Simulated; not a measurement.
# Mode Grüneisen parameters of InAs

InAs in the cubic space group F4̄3m; a = 6.026 Å. Phonons computed with LDA by density-functional perturbation theory on 4 × 4 × 4 wavevectors (a plane-wave cutoff of 420 eV and 12 × 12 × 12 k-points).

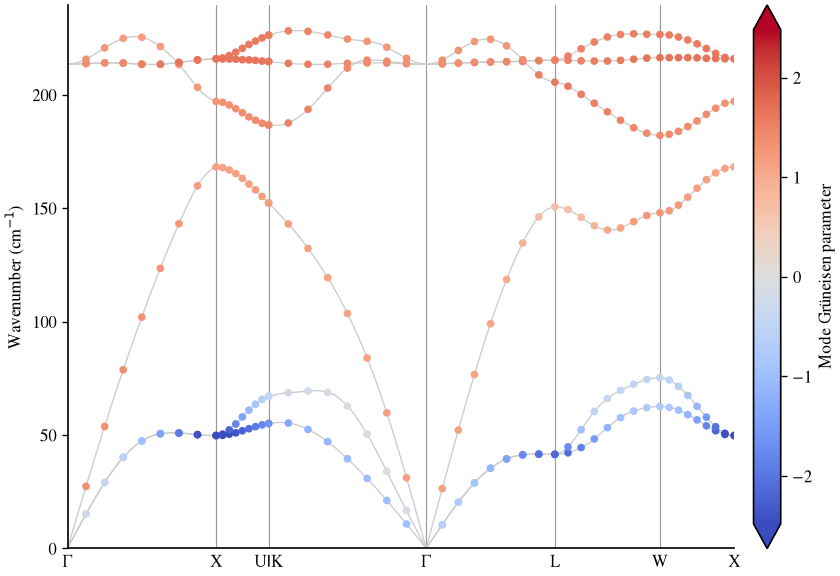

The Grüneisen parameter of a mode, −d ln ω / d ln V, tells how its frequency responds to a change of volume; here it comes from phonons at 98.5 and 101.5 % of the volume. Apart from Γ itself it runs on this path from −2.59 (at X, 49.8 cm⁻¹) to 1.67 (at W, 216 cm⁻¹). 33 % of the points are negative: these modes stiffen as the crystal expands, and where they dominate, at low temperature, they can make it contract on heating.

The run (DFPT phonons, LDA, InAs, 2 atoms, k-mesh 12×12×12, cutoff 420 eV, q-mesh 4×4×4) took 4.7 min on 4 threads of Arm Neoverse V2, shared host.
